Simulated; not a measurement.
# KMgH3: properties at the relaxed cell, part 2 of 3

This session takes KMgH3 and sets out to compute bands, density of states and charges, get the carriers' masses, compare with the cell as listed, compute the optical spectrum and measure the bulk modulus from energies at several volumes.

DFT PBE, scalar-relativistic, plane waves, PAW.

## (8) Dielectric function, independent particles

input.yaml

```yaml
crystal:
  lattice:
    - [4.025, 0.0, 0.0]
    - [0.0, 4.025, 0.0]
    - [0.0, 0.0, 4.025]
  atoms:
    - { symbol: K, position: [0.0, 0.0, 0.0] }
    - { symbol: Mg, position: [0.5, 0.5, 0.5] }
    - { symbol: H, position: [0.0, 0.5, 0.5] }
    - { symbol: H, position: [0.5, 0.0, 0.5] }
    - { symbol: H, position: [0.5, 0.5, 0.0] }
basis:
  ecutwfc: 420
kpoints:
  mp_grid: { grid: [8, 8, 8] }
hamiltonian:
  xc: pbe
scf:
  occupations: { method: gaussian, width: 0.02 }
  n_extra_bands: 20
output:
  forces: false
  stress: false
  eigenvalues: true
  optics: { e_range: [0, 14], sigma: 0.1, nscf_kmesh: { grid: [12, 12, 12] } }
checkpoint:
  read: start.run
  write: ck
  compress: false
  write_wavefunctions: false
  write_every: 100000
```

Launch:

```bash
$ dft run input.yaml --threads 1 --pin off --max-ram 2560MiB --backend cpu --events-out ev --progress --plain --runs-dir out
```

The program printed:

```text
Warning: checkpoint.read: basis.xc_grid differs: saved 2, current 1 (points along each axis for each point of the dense box; where the key is left out runs that use forces, runs that use the stress, dielectric runs by a finite field, finite-displacement phonons, runs of phonons.displacement_patterns under a GGA or a meta-GGA, phonons by method: dfpt, dielectric runs by the response, runs on support functions, runs on PAW files under a meta-GGA or a hybrid on one, runs at kind: all_electron or under a hybrid on a GGA, runs under a text's formulas of a gradient, and runs on PAW files that evaluate rPW86 or Becke's exchange or LYP's correlation can take a finer level, which can go by the root key accuracy; a number is taken as typed: the saved number, typed, holds this deck to the state's level, where the deck is accepted there); the SCF iterates at this deck's level from the saved density; a trajectory continued from that state goes on on another energy surface; basis.xc_grid: 2, typed and accepted, keeps it on the saved one
Warning: RAYON_NUM_THREADS=1 ignored (pool sized by the plan → 1); use --threads N
scf.n_extra_bands = 20 over 11 filled bands (N_el = 22.0): the run solves 31 bands
[... 10 set-up lines as earlier in the session ...]
Crystal: 5 atoms, lattice volume = 65.208 Å³
Basis set: ecut = 420 eV, 1309 PW (Γ)
Bands: 31, of which v1, the nominal top of the filled ones, is band 11 counted from 1 (10 counted from 0)
[... 2 set-up lines as earlier in the session ...]
k-points: 35 of 512
[... 7 set-up lines as earlier in the session ...]
Initial density: read from a saved state, or passed on in memory by an earlier SCF of this step, an earlier step, the calling program or the single point that the run made first
[... 2 set-up lines as earlier in the session ...]
iter 1 solved again at ethr=6.64e-7 eV; its pass at ethr=3.10e-3 eV (dr2=1.46e-4 eV) is discarded
SCF iter   1: F=—  HF=-3510.503646 eV  |F-HF|=—  |Δ(HF+E_count)|=         —  Δρ=9.51e-6  dr2=2.89e-8  ethr=6.64e-7  ⟨swp⟩=4.5  Hψ=8665  notcnv=0
eigensolver tolerance schedule: the retry pair's looser diagonalisation over-reported the residual by 5057.92 of it (diagonalisation noise at an unbounded share of the residual, at the tolerance the schedule requests for it); recorded, not acted on — ethr = c·dr2/N_el stays at c = 1.0e-1
preconditioner: auto → Resta (q_TF=auto, 2.276 Å⁻¹)  ε∞=1.6  [insulator: Δε(μ)=2.451 eV  Ē_g=20.132 eV  σ=0.020 eV  W_gap=1.00  n_scr=18 (ndim 8)  ℏωp=15.9 eV  f_vac=0.000  D(μ)=0.00/eV (n_scr^D=0)  ε∞_Penn≈1.6]
SCF iter   2: F=—  HF=-3510.503646 eV  |F-HF|=—  |Δ(HF+E_count)|=   9.42e-7  Δρ=4.22e-6  dr2=5.05e-9  ethr=1.31e-10  ⟨swp⟩=2.8  Hψ=1556  notcnv=0
SCF iter   3: F=—  HF=-3510.503646 eV  |F-HF|=—  |Δ(HF+E_count)|=   1.01e-8  Δρ=1.04e-6  dr2=3.34e-10  ethr=2.29e-11  ⟨swp⟩=2.1  Hψ=1188  notcnv=0
SCF iter   4: F=-3510.503646 eV  HF=-3510.503646 eV  |F-HF|=0.00e0  |Δ(HF+E_count)|=  7.65e-10  Δρ=7.72e-8  dr2=3.69e-12  ethr=1.00e-12  ⟨swp⟩=2.8  Hψ=3080  notcnv=0
SCF 1 converged in 4 iterations: F = -3510.503646 eV  dr2 = 3.69e-12
NSCF: frozen V_eff on 84 k-points
Optics k sum: 0 of 84 k-points
[...]
SCF converged after 4 iterations
Free energy (F): -3510.503646 eV
Harris-Foulkes:  -3510.503646 eV  (|F-HF|=0.00e0)
Internal energy: -3510.503646 eV  (E = F + TS)
E sigma→0 (E₀):  -3510.503646 eV
Fermi energy:    4.264018 eV
--- Per-component energies (eV) ---
  E_band       = -473.159356
  E_kinetic    = 371.495110
  E_local      = -2263.130663  (includes V_loc(G=0)·N_el)
  E_nonlocal   = 111.941381
  E_hartree    = 801.755452
  E_xc         = -192.022719
  E_vxc        = -238.310266  (∫ρ·V_xc dr)
  E_paw        = -1075.662462  (= ΣΔE_a)
  E_vpaw       = -58.662486  (= ΣTr[D̂ρ^β])
  E_aug_tail   = -0.003364  (compensation charges beyond the density's cutoff)
  E_ewald      = -1264.876380
  E_smearing   = -0.000000  (= −TS)
  E_closure    = -0.000000  (closes the sum)
  Σ components = -3510.503646   (vs F -3510.503646, Δ=0.00e0)
--- Band table (eV; the first three rows and the last of 35) ---
  k-point 0: bands = ["-71.1909", "-37.9435", "-37.9435", "-37.9435", "-25.8835", "-9.3417", "-9.3417", "-9.3417", "-2.3817", "2.5983", "2.5983", "8.9035", "8.9035", "8.9035", "11.2060", "11.2060", "12.1066", "12.1066", "12.1066", "12.9834", "17.0239", "17.0239", "17.0239", "17.2869", "19.5131", "19.5131", "19.5131", "19.7029", "19.7029", "19.7029", "22.2440"]
  k-point 1: bands = ["-71.1909", "-37.9437", "-37.9435", "-37.9435", "-25.8818", "-9.3787", "-9.3388", "-9.3388", "-2.2335", "2.3560", "2.6555", "8.8450", "8.8450", "8.9747", "10.7892", "11.3615", "12.1013", "12.1013", "12.1669", "13.4131", "16.5845", "17.0498", "17.0498", "17.6024", "18.3645", "18.3645", "19.2027", "19.8343", "21.4901", "21.4901", "22.3975"]
  k-point 2: bands = ["-71.1909", "-37.9443", "-37.9435", "-37.9435", "-25.8775", "-9.4658", "-9.3316", "-9.3316", "-1.8140", "1.7100", "2.8022", "8.6969", "8.6969", "9.3391", "9.9631", "11.7419", "12.1783", "12.1783", "12.3236", "14.0085", "15.7563", "16.1308", "16.1308", "18.5345", "18.7730", "18.9812", "18.9812", "19.4655", "22.9864", "23.6273", "23.6273"]
  k-point 34: bands = ["-71.1908", "-37.9449", "-37.9449", "-37.9449", "-25.8496", "-9.4759", "-9.4759", "-9.4759", "0.9875", "0.9875", "0.9875", "5.4893", "8.7927", "8.7927", "8.7927", "13.2323", "13.2323", "13.2323", "13.6601", "13.6601", "13.8922", "19.3488", "19.3488", "19.3488", "19.4445", "19.4445", "23.0762", "23.0762", "23.0762", "23.2895", "23.2895"]
```

Run time: 57 s. Hardware: 1 thread of an x86-64 CPU, shared host; peak memory 0.88 GiB.

This is the independent-particle response: no local fields and no excitons. The solved bands cover transitions up to 12.0 eV in what follows. Bands above them add 0.03 to ε₁ at zero energy, put in as a constant. From optics.tsv, light polarised along x (all directions alike):

| E (eV) | ε₁ | ε₂ |
| --- | --- | --- |
| 0.4 | 3.64 | 0.00 |
| 0.8 | 3.67 | 0.00 |
| 1.2 | 3.72 | 0.00 |
| 1.6 | 3.80 | 0.00 |
| 2.0 | 3.90 | 0.00 |
| 2.4 | 4.04 | 0.00 |
| 2.8 | 4.24 | 0.00 |
| 3.2 | 4.50 | 0.00 |
| 3.6 | 4.88 | 0.00 |
| 4.0 | 5.46 | 0.00 |
| 4.4 | 6.57 | 0.02 |
| 4.8 | 8.47 | 0.78 |
| 5.2 | 11.30 | 6.74 |
| 5.6 | 4.47 | 12.32 |
| 6.0 | 1.12 | 6.74 |
| 6.4 | -0.53 | 6.96 |
| 6.8 | -1.25 | 4.70 |
| 7.2 | -0.81 | 3.75 |
| 7.6 | -0.10 | 3.08 |
| 8.0 | -1.11 | 3.16 |
| 8.4 | -0.94 | 2.42 |
| 8.8 | -0.89 | 1.79 |
| 9.2 | -0.82 | 1.25 |
| 9.6 | -0.38 | 0.93 |
| 10.0 | -0.02 | 0.88 |
| 10.4 | 0.09 | 0.83 |
| 10.8 | 0.27 | 0.82 |
| 11.2 | 0.45 | 0.85 |
| 11.6 | 0.15 | 0.82 |
| 12.0 | 0.41 | 0.69 |

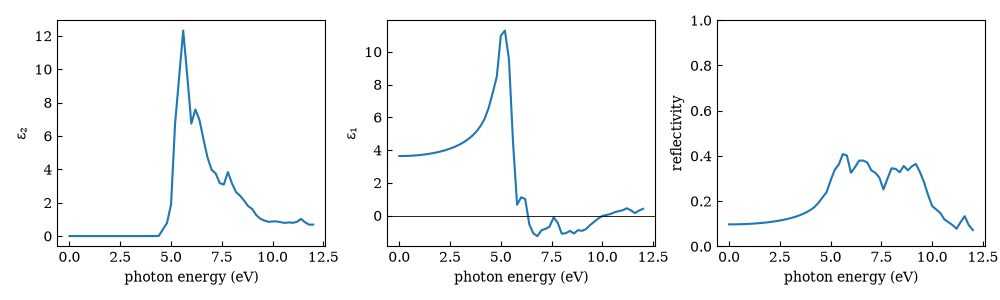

Imaginary and real parts of the dielectric function and the reflectivity at normal incidence.

## (9) Point at V/V0 = 0.97

input.yaml

```yaml
crystal:
  lattice:
    - [3.9843406545, 0.0, 0.0]
    - [0.0, 3.9843406545, 0.0]
    - [0.0, 0.0, 3.9843406545]
  atoms:
    - { symbol: K, position: [0.0, 0.0, 0.0] }
    - { symbol: Mg, position: [0.5, 0.5, 0.5] }
    - { symbol: H, position: [0.0, 0.5, 0.5] }
    - { symbol: H, position: [0.5, 0.0, 0.5] }
    - { symbol: H, position: [0.5, 0.5, 0.0] }
basis:
  ecutwfc: 420
kpoints:
  mp_grid: { grid: [8, 8, 8] }
hamiltonian:
  xc: pbe
scf:
  occupations: { method: gaussian, width: 0.02 }
output:
  forces: true
  stress: true
  eigenvalues: true
```

Launch:

```bash
$ dft run input.yaml --threads 1 --pin off --max-ram 2560MiB --backend cpu --events-out ev --progress --plain --runs-dir out
```

The program printed, shortened:

```text
Warning: RAYON_NUM_THREADS=1 ignored (pool sized by the plan → 1); use --threads N
[...]
[... 5 set-up lines as earlier in the session ...]
[...]
Crystal: 5 atoms, lattice volume = 63.251 Å³
[...]
  atom   5  H      0.00000000    -0.00000000     0.00000000
[...]
--- Stress (GPa, compression-positive) ---
        1.078135       0.000000      -0.000000
       -0.000000       1.078135       0.000000
        0.000000       0.000000       1.078135
  P = ⅓ Tr σ = 1.0781 GPa (10.781 kbar)
--- Band table (eV; the first three rows and the last of 35) ---
  k-point 0: bands = ["-70.8893", "-37.6420", "-37.6420", "-37.6420", "-25.6295", "-9.0858", "-9.0858", "-9.0858", "-2.2675", "2.7939", "2.7939", "9.2334", "9.2334", "9.2334", "11.4964"]
[...]
```

Wall time 3.8 s (1 thread of an x86-64 CPU, shared host); peak memory 0.34 GiB.

## (10) The cell scaled to 1.03 of its volume

Changes to input.yaml since step 9:

```diff
@@ -2,5 +2,5 @@
   lattice:
-    - [3.9843406545, 0.0, 0.0]
-    - [0.0, 3.9843406545, 0.0]
-    - [0.0, 0.0, 3.9843406545]
+    - [4.0648540771, 0.0, 0.0]
+    - [0.0, 4.0648540771, 0.0]
+    - [0.0, 0.0, 4.0648540771]
   atoms:
```

Launch:

```bash
$ dft run input.yaml --threads 1 --pin off --max-ram 2560MiB --backend cpu --events-out ev --progress --plain --runs-dir out
```

The program printed, shortened:

```text
[...]
SCF converged after 6 iterations
Free energy (F): -3510.497198 eV
[...]
E sigma→0 (E₀):  -3510.497198 eV
Fermi energy:    4.008170 eV
[...]
--- Forces (eV/Å), atoms counted from 1 ---
  atom   1  K     -0.00000000     0.00000000    -0.00000000
  atom   2  Mg     0.00000000    -0.00000000     0.00000000
  atom   3  H      0.00000000    -0.00000000     0.00000000
[...]
  atom   5  H      0.00000000     0.00000000     0.00000000
[...]
--- Stress (GPa, compression-positive) ---
       -1.003490       0.000000       0.000000
        0.000000      -1.003490       0.000000
        0.000000       0.000000      -1.003490
  P = ⅓ Tr σ = -1.0035 GPa (-10.035 kbar)
--- Band table (eV; the first three rows and the last of 35) ---
  k-point 0: bands = ["-71.4767", "-38.2291", "-38.2291", "-38.2291", "-26.1259", "-9.5856", "-9.5856", "-9.5856", "-2.4875", "2.4132", "2.4132", "8.5926", "8.5926", "8.5926", "10.9308"]
[...]
```

It took 4.1 s on 1 thread of an x86-64 CPU, shared host; peak memory 0.35 GiB.

## (11) Variant: symmetry.detect false

Changes to input.yaml since step 10:

```diff
@@ -11,2 +11,3 @@
     - { symbol: H, position: [0.5, 0.5, 0.0] }
+  symmetry: { detect: false }
 basis:
@@ -21,3 +22,3 @@
   forces: true
+  eigenvalues: true
   stress: true
-  eigenvalues: true
```

Launch:

```bash
$ dft run input.yaml --threads 1 --pin off --max-ram 2560MiB --backend cpu --events-out ev --progress --plain --runs-dir out
```

The program printed:

```text
Warning: RAYON_NUM_THREADS=1 ignored (pool sized by the plan → 1); use --threads N
[... 10 set-up lines as earlier in the session ...]
Crystal: 5 atoms, lattice volume = 67.164 Å³
Basis set: ecut = 420 eV, 1357 PW (Γ), exchange–correlation on 60×60×60 points (8 copies of the dense FFT grid, shifted against one another)
Bands: 16, of which v1, the nominal top of the filled ones, is band 11 counted from 1 (10 counted from 0)
Symmetry: 1 space group operations
k-points: 260 of 512 (time reversal used)
[... 10 set-up lines as earlier in the session ...]
SCF iter   1: F=—  HF=-3510.498064 eV  |F-HF|=—  |Δ(HF+E_count)|=         —  Δρ=3.90e-4  dr2=4.25e-5  ethr=1.77e-3  ⟨swp⟩=6.3  Hψ=24417  notcnv=0
preconditioner: auto → Resta (q_TF=auto, 2.265 Å⁻¹)  ε∞=2.3  [insulator: Δε(μ)=2.347 eV  Ē_g=13.621 eV  σ=0.020 eV  W_gap=1.00  n_scr=18 (ndim 8)  ℏωp=15.7 eV  f_vac=0.000  D(μ)=0.00/eV (n_scr^D=0)  ε∞_Penn≈2.3]
SCF iter   2: F=—  HF=-3510.497152 eV  |F-HF|=—  |Δ(HF+E_count)|=   9.12e-4  Δρ=2.33e-4  dr2=2.25e-5  ethr=1.93e-7  ⟨swp⟩=3.0  Hψ=11020  notcnv=0  defer=9
SCF iter   3: F=—  HF=-3510.497178 eV  |F-HF|=—  |Δ(HF+E_count)|=   2.57e-5  Δρ=1.26e-4  dr2=6.79e-6  ethr=1.02e-7  ⟨swp⟩=2.2  Hψ=6796  notcnv=0
automatic band count: iteration 3 solves 15 bands in place of 16: the levels show a gap, and the empty bands left out lie too high to hold charge; the band table lists the bands solved (type scf.n_extra_bands for more)
SCF iter   4: F=—  HF=-3510.497198 eV  |F-HF|=—  |Δ(HF+E_count)|=   2.04e-5  Δρ=3.38e-5  dr2=4.15e-7  ethr=3.08e-8  ⟨swp⟩=2.0  Hψ=6760  notcnv=0
iter 5 did not close the SCF: its close was put off for the readings that it lacked (scf_convergence_deferred on its scf_iter line)
SCF iter   5: F=-3510.497198 eV  HF=-3510.497198 eV  |F-HF|=1.66e-9  |Δ(HF+E_count)|=   1.99e-7  Δρ=2.48e-6  dr2=2.96e-9  ethr=1.89e-9  ⟨swp⟩=2.0  Hψ=6497  notcnv=0
SCF iter   6: F=-3510.497198 eV  HF=-3510.497198 eV  |F-HF|=1.90e-10  |Δ(HF+E_count)|=   2.19e-9  Δρ=6.74e-7  dr2=1.88e-10  ethr=1.34e-11  ⟨swp⟩=1.6  Hψ=11744  notcnv=0
SCF 1 converged in 6 iterations: F = -3510.497198 eV  dr2 = 1.88e-10
SCF converged after 6 iterations
Free energy (F): -3510.497198 eV
Harris-Foulkes:  -3510.497198 eV  (|F-HF|=1.90e-10)
Internal energy: -3510.497198 eV  (E = F + TS)
E sigma→0 (E₀):  -3510.497198 eV
Fermi energy:    4.008170 eV
--- Per-component energies (eV) ---
  E_band       = -478.357813
  E_kinetic    = 370.747266
  E_local      = -2282.162951  (includes V_loc(G=0)·N_el)
  E_nonlocal   = 111.872391
  E_hartree    = 808.928210
  E_xc         = -191.689131
  E_vxc        = -237.860182  (∫ρ·V_xc dr)
  E_paw        = -1075.714732  (= ΣΔE_a)
  E_vpaw       = -58.807475  (= ΣTr[D̂ρ^β])
  E_aug_tail   = -0.003418  (compensation charges beyond the density's cutoff)
  E_ewald      = -1252.474833
  E_smearing   = -0.000000  (= −TS)
  E_closure    = -0.000000  (closes the sum)
  Σ components = -3510.497198   (vs F -3510.497198, Δ=0.00e0)
--- Forces (eV/Å), atoms counted from 1 ---
  atom   1  K     -0.00000014    -0.00000026     0.00000016
  atom   2  Mg     0.00000001     0.00000003    -0.00000003
  atom   3  H     -0.00000001     0.00000003    -0.00000003
  atom   4  H      0.00000003    -0.00000003    -0.00000003
  atom   5  H      0.00000001     0.00000004     0.00000003
  max |Σ_I F_I| component: 1.82e-7 eV/Å
--- Stress (GPa, compression-positive) ---
       -1.003490      -0.000000      -0.000000
       -0.000000      -1.003490       0.000000
       -0.000000       0.000000      -1.003490
  P = ⅓ Tr σ = -1.0035 GPa (-10.035 kbar)
--- Band table (eV; the first three rows and the last of 260) ---
  k-point 0: bands = ["-71.4767", "-38.2291", "-38.2291", "-38.2291", "-26.1259", "-9.5856", "-9.5856", "-9.5856", "-2.4875", "2.4132", "2.4132", "8.5926", "8.5926", "8.5926", "10.9308"]
  k-point 1: bands = ["-71.4767", "-38.2293", "-38.2291", "-38.2291", "-26.1244", "-9.6187", "-9.5829", "-9.5829", "-2.3446", "2.1718", "2.4678", "8.5437", "8.5437", "8.6585", "10.5265"]
  k-point 2: bands = ["-71.4767", "-38.2298", "-38.2291", "-38.2291", "-26.1207", "-9.6968", "-9.5765", "-9.5765", "-1.9389", "1.5314", "2.6077", "8.4175", "8.4175", "9.0059", "9.7248"]
  k-point 259: bands = ["-71.4766", "-38.2303", "-38.2303", "-38.2303", "-26.0962", "-9.7077", "-9.7077", "-9.7077", "0.8306", "0.8306", "0.8306", "5.1846", "8.5022", "8.5022", "8.5022"]
```

Wall time 38 s (1 thread of an x86-64 CPU, shared host); peak memory 0.58 GiB.

| run | ending | energy change | pressure (GPa) | gap (eV) | force (eV/Å) | cycles | time |
| --- | --- | --- | --- | --- | --- | --- | --- |
| step 10 | converged | 0 | -1.0 | 2.35 | 0.00 | 6 | 4.1 s |
| variant | converged | 0.0 meV/atom | -1.0 | 2.35 | 0.00 | 6 | 38 s |

Energy and cycle count are those of the reference, so the change (use of symmetry) left the result and the number of cycles as they were. Cost: 38 s against 4.1 s.

## (12) Point at V/V0 = 0.94

Changes to input.yaml since step 10:

```diff
@@ -2,5 +2,5 @@
   lattice:
-    - [4.0648540771, 0.0, 0.0]
-    - [0.0, 4.0648540771, 0.0]
-    - [0.0, 0.0, 4.0648540771]
+    - [3.9428340876, 0.0, 0.0]
+    - [0.0, 3.9428340876, 0.0]
+    - [0.0, 0.0, 3.9428340876]
   atoms:
```

Launch:

```bash
$ dft run input.yaml --threads 1 --pin off --max-ram 2560MiB --backend cpu --events-out ev --progress --plain --runs-dir out
```

The program printed, shortened:

```text
[...]
SCF converged after 6 iterations
Free energy (F): -3510.476700 eV
[...]
E sigma→0 (E₀):  -3510.476700 eV
Fermi energy:    4.821918 eV
[...]
--- Forces (eV/Å), atoms counted from 1 ---
  atom   1  K     -0.00000000    -0.00000000     0.00000000
  atom   2  Mg     0.00000000     0.00000000     0.00000000
  atom   3  H      0.00000000    -0.00000000     0.00000000
[...]
  atom   5  H     -0.00000000    -0.00000000     0.00000000
[...]
--- Stress (GPa, compression-positive) ---
        2.359924       0.000000       0.000000
        0.000000       2.359924       0.000000
        0.000000       0.000000       2.359924
  P = ⅓ Tr σ = 2.3599 GPa (23.599 kbar)
--- Band table (eV; the first three rows and the last of 35) ---
  k-point 0: bands = ["-70.5735", "-37.3263", "-37.3263", "-37.3263", "-25.3626", "-8.8163", "-8.8163", "-8.8163", "-2.1431", "3.0006", "3.0006", "9.5843", "9.5843", "9.5843", "11.8034"]
[...]
```

Run time: 3.8 s. Hardware: 1 thread of an x86-64 CPU, shared host; peak memory 0.34 GiB.

## (13) Changed: symmetry.detect false, preconditioner kerker

Changes to input.yaml since step 12:

```diff
@@ -11,2 +11,3 @@
     - { symbol: H, position: [0.5, 0.5, 0.0] }
+  symmetry: { detect: false }
 basis:
@@ -19,5 +20,6 @@
   occupations: { method: gaussian, width: 0.02 }
+  mixing: { preconditioner: kerker }
 output:
   forces: true
+  eigenvalues: true
   stress: true
-  eigenvalues: true
```

Launch:

```bash
$ dft run input.yaml --threads 1 --pin off --max-ram 2560MiB --backend cpu --events-out ev --progress --plain --runs-dir out
```

The program printed, shortened:

```text
Warning: RAYON_NUM_THREADS=1 ignored (pool sized by the plan → 1); use --threads N
[...]
[... 5 set-up lines as earlier in the session ...]
[...]
Crystal: 5 atoms, lattice volume = 61.295 Å³
[...]
  atom   5  H     -0.00000002    -0.00000002     0.00000001
[...]
--- Stress (GPa, compression-positive) ---
        2.360037       0.000000       0.000000
        0.000000       2.360037      -0.000000
        0.000000      -0.000000       2.360038
  P = ⅓ Tr σ = 2.3600 GPa (23.600 kbar)
--- Band table (eV; the first three rows and the last of 260) ---
  k-point 0: bands = ["-70.5732", "-37.3259", "-37.3259", "-37.3259", "-25.3627", "-8.8164", "-8.8164", "-8.8164", "-2.1430", "3.0007", "3.0007", "9.5844", "9.5844", "9.5844", "11.8034"]
[...]
```

It took 33 s on 1 thread of an x86-64 CPU, shared host; peak memory 0.55 GiB.

| run | ending | energy change | pressure (GPa) | gap (eV) | force (eV/Å) | cycles | time |
| --- | --- | --- | --- | --- | --- | --- | --- |
| step 12 | converged | 0 | 2.4 | 2.67 | 0.00 | 6 | 3.8 s |
| variant | converged | 0.0 meV/atom | 2.4 | 2.67 | 0.00 | 6 | 33 s |

Energy and cycle count are those of the reference, so the change (use of symmetry and mixing) left the result and the number of cycles as they were. Cost: 33 s against 3.8 s.

## (14) Volume × 1.06

Changes to input.yaml since step 12:

```diff
@@ -2,5 +2,5 @@
   lattice:
-    - [3.9428340876, 0.0, 0.0]
-    - [0.0, 3.9428340876, 0.0]
-    - [0.0, 0.0, 3.9428340876]
+    - [4.1039416102, 0.0, 0.0]
+    - [0.0, 4.1039416102, 0.0]
+    - [0.0, 0.0, 4.1039416102]
   atoms:
```

Launch:

```bash
$ dft run input.yaml --threads 1 --pin off --max-ram 2560MiB --backend cpu --events-out ev --progress --plain --runs-dir out
```

The program printed, shortened:

```text
Warning: RAYON_NUM_THREADS=1 ignored (pool sized by the plan → 1); use --threads N
[...]
[... 5 set-up lines as earlier in the session ...]
[...]
Crystal: 5 atoms, lattice volume = 69.120 Å³
[...]
  atom   5  H      0.00000000    -0.00000000    -0.00000000
[...]
--- Stress (GPa, compression-positive) ---
       -1.846648       0.000000       0.000000
        0.000000      -1.846648       0.000000
        0.000000       0.000000      -1.846648
  P = ⅓ Tr σ = -1.8466 GPa (-18.466 kbar)
--- Band table (eV; the first three rows and the last of 35) ---
  k-point 0: bands = ["-71.7505", "-38.5028", "-38.5028", "-38.5028", "-26.3572", "-9.8180", "-9.8180", "-9.8180", "-2.5851", "2.2384", "2.2384", "8.2997", "8.2997", "8.2997", "10.6698"]
[...]
```

Wall time 4 s (1 thread of an x86-64 CPU, shared host); peak memory 0.35 GiB.

## (15) Changed: accuracy medium, ecutwfc left out

Changes to input.yaml since step 14:

```diff
@@ -11,4 +11,2 @@
     - { symbol: H, position: [0.5, 0.5, 0.0] }
-basis:
-  ecutwfc: 420
 kpoints:
@@ -21,3 +19,4 @@
   forces: true
+  eigenvalues: true
   stress: true
-  eigenvalues: true
+accuracy: medium
```

Launch:

```bash
$ dft run input.yaml --threads 1 --pin off --max-ram 2560MiB --backend cpu --events-out ev --progress --plain --runs-dir out
```

The program printed, shortened:

```text
Warning: RAYON_NUM_THREADS=1 ignored (pool sized by the plan → 1); use --threads N
[...]
[... 5 set-up lines as earlier in the session ...]
[...]
Crystal: 5 atoms, lattice volume = 69.120 Å³
[...]
  atom   5  H      0.00000000    -0.00000000    -0.00000000
[...]
--- Stress (GPa, compression-positive) ---
       -1.846648       0.000000       0.000000
        0.000000      -1.846648       0.000000
        0.000000       0.000000      -1.846648
  P = ⅓ Tr σ = -1.8466 GPa (-18.466 kbar)
--- Band table (eV; the first three rows and the last of 35) ---
  k-point 0: bands = ["-71.7505", "-38.5028", "-38.5028", "-38.5028", "-26.3572", "-9.8180", "-9.8180", "-9.8180", "-2.5851", "2.2384", "2.2384", "8.2997", "8.2997", "8.2997", "10.6698"]
[...]
```

It took 4.1 s on 1 thread of an x86-64 CPU, shared host; peak memory 0.35 GiB.

| run | ending | energy change | pressure (GPa) | gap (eV) | force (eV/Å) | cycles | time |
| --- | --- | --- | --- | --- | --- | --- | --- |
| step 14 | converged | 0 | -1.8 | 2.26 | 0.00 | 6 | 4 s |
| variant | converged | 0.0 meV/atom | -1.8 | 2.26 | 0.00 | 6 | 4.1 s |

The changed keys (accuracy and ecutwfc) make no visible difference here (energy 0.0 meV/atom).

[end of part 2 of 3]

Hardware for the timed runs behind this: one thread (processor not recorded). The program was a development build.
